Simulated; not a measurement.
# Formation energies of native defects in YF₃

Native defects in YF₃ (Pnma): an F vacancy (V_F(1)); an F vacancy (V_F(2)); an F interstitial (F_i), placed in a void with 4 neighbours. All were run with PBEsol. Each line is the lowest formation energy of one defect, its slope the charge, its dots the transition levels.

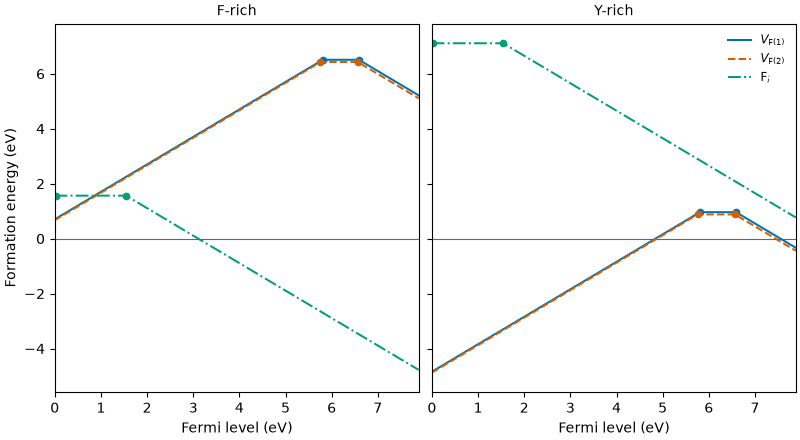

Under F-rich conditions the cheapest of these three at the valence edge is V_F(2) (+1, 0.67 eV) and at the conduction edge F_i (−1, −4.78 eV). Under Y-rich conditions the cheapest of these three at the valence edge is V_F(2) (+1, −4.87 eV), and it stays so at the conduction edge (−1, −0.44 eV). Antisites weren't run.

| defect | charge states | transition levels above the valence edge (eV) |
| --- | --- | --- |
| V_F(1) | +1 to −1 | +1/0 at 5.81 and 0/−1 at 6.59 |
| V_F(2) | +1 to −1 | +1/0 at 5.76 and 0/−1 at 6.56 |
| F_i | +1 to −1 | +1/0 at 0.03 and 0/−1 at 1.54 |

Charged states carry finite-size corrections of up to 0.28 eV. Levels within about 0.2 eV of a band edge can't be told from shallow ones in a cell of 64 atoms. Where a line runs below zero the crystal would take up the defect until the Fermi level has moved. The gap of 7.89 eV is that of PBEsol, which is as a rule too small; with a hybrid functional levels can move by an eV or more too. Each limit is set by that element alone; where another compound of these elements is stable, the true range is narrower.

Values given without a source come from calculations.

Measured cost of this study's runs, whether or not they are used above, on shared hosts:

| run | level | formula | atoms | charge | k-mesh | cutoff | hardware | runs | wall time |
| --- | --- | --- | --- | --- | --- | --- | --- | --- | --- |
| relaxation of atoms | PBEsol | Y16F47; YF3 | 32 to 63 | -1 to +1 | 1×1×1 to 1×1×2 | 420 eV | 4 threads of Arm Neoverse V2 | 3 | 4.8 to 64 s each |
| relaxation of atoms | PBEsol, spin-polarised | Y16F47 | 63 | 0 | 1×1×1 | 420 eV | 4 threads of Arm Neoverse V2 | 1 | 83 s |
| SCF and bands | PBEsol | YF3 | 16 | 0 | 5×4×6 | 420 eV | 4 threads of Arm Neoverse V2 | 2 | 40 to 41 s each |
| SCF, from a saved state | PBEsol | Y16F47 | 63 | -1 to +1 | 2×2×2 | 420 eV | 4 threads of Arm Neoverse V2 | 2 | 50 to 53 s each |
| SCF, from a saved state | PBEsol, spin-polarised | Y16F47 | 63 | 0 | 2×2×2 | 420 eV | 4 threads of Arm Neoverse V2 | 2 | 2.8 min each |
| SCF and fields at the nuclei, from a saved state | PBEsol, spin-polarised | Y16F47 | 63 | 0 | 2×2×2 | 420 eV | 4 threads of Arm Neoverse V2 | 1 | 1.8 min |
| SCF | PBEsol | YF3 | 32 | 0 | 2×2×4 | 420 eV | 4 threads of Arm Neoverse V2 | 1 | 6.9 s |
| place-levels (post-processing) | PBEsol | Y16F47 | 63 | 0 | – | – | 4 threads of Arm Neoverse V2 | 1 | 0.25 s |
| cell relaxation | PBEsol | YF3 | 16 | 0 | 5×4×7 | 420 eV | 4 threads of Intel Xeon Platinum 8375C at 2.90GHz (Ice Lake) | 1 | 47 s |
| DFPT phonons | PBEsol | YF3 | 16 | 0 | 4×4×6 | 420 eV | 4 threads of Intel Xeon Platinum 8375C at 2.90GHz (Ice Lake) | 1 | 5.5 min |
| relaxation of atoms | PBEsol | Y16F47 | 63 | -1 to +1 | 1×1×1 | 420 eV | 4 threads of Intel Xeon Platinum 8375C at 2.90GHz (Ice Lake) | 2 | 20 to 29 s each |
| relaxation of atoms | PBEsol, spin-polarised | Y16F47 | 63 | 0 | 1×1×1 | 420 eV | 4 threads of Intel Xeon Platinum 8375C at 2.90GHz (Ice Lake) | 1 | 34 s |
| relaxation of atoms and bands | PBEsol | YF3 | 32 | 0 | 1×1×2 | 420 eV | 4 threads of Intel Xeon Platinum 8375C at 2.90GHz (Ice Lake) | 1 | 2.4 min |
| SCF, from a saved state | PBEsol | Y16F47 | 63 | -1 to +1 | 2×2×2 | 420 eV | 4 threads of Intel Xeon Platinum 8375C at 2.90GHz (Ice Lake) | 2 | 38 to 39 s each |
| SCF and fields at the nuclei, from a saved state | PBEsol, spin-polarised | Y16F47 | 63 | 0 | 2×2×2 | 420 eV | 4 threads of Intel Xeon Platinum 8375C at 2.90GHz (Ice Lake) | 1 | 84 s |
| SCF and bands | PBEsol | YF3 | 32 | 0 | 2×2×4 | 420 eV | 4 threads of Intel Xeon Platinum 8375C at 2.90GHz (Ice Lake) | 1 | 2.3 min |
| place-levels (post-processing) | PBEsol | Y16F47 | 63 | 0 | – | – | 4 threads of Intel Xeon Platinum 8375C at 2.90GHz (Ice Lake) | 1 | 0.2 s |
| relaxation of atoms | PBEsol | Y16F49; YF3 | 32 to 65 | -1 to +1 | 1×1×1 to 1×1×2 | 420 eV | 4 threads of Arm Neoverse V1 | 3 | 6 s to 3.4 min each |
| relaxation of atoms | PBEsol, spin-polarised | Y16F49 | 65 | 0 to +1 | 1×1×1 | 420 eV | 4 threads of Arm Neoverse V1 | 2 | 4.3 to 9.7 min each |
| SCF and bands | PBEsol | YF3 | 16 | 0 | 5×4×6 | 420 eV | 4 threads of Arm Neoverse V1 | 2 | 48 to 49 s each |
| SCF, from a saved state | PBEsol | Y16F49 | 65 | -1 to +1 | 2×2×2 | 420 eV | 4 threads of Arm Neoverse V1 | 2 | 67 to 70 s each |
| SCF, from a saved state | PBEsol, spin-polarised | Y16F49 | 65 | 0 | 2×2×2 | 420 eV | 4 threads of Arm Neoverse V1 | 3 | 3.7 to 4.9 min each |
| SCF and fields at the nuclei, from a saved state | PBEsol, spin-polarised | Y16F49 | 65 | 0 to +1 | 2×2×2 | 420 eV | 4 threads of Arm Neoverse V1 | 2 | 3.2 to 3.3 min each |
| SCF | PBEsol | YF3 | 32 | 0 | 2×2×4 | 420 eV | 4 threads of Arm Neoverse V1 | 1 | 8.1 s |
| place-levels (post-processing) | PBEsol | Y16F49 | 65 | 0 | – | – | 4 threads of Arm Neoverse V1 | 1 | 0.48 s |

Each time is that of one step. Some steps read the files of earlier runs, which need not all be listed here.
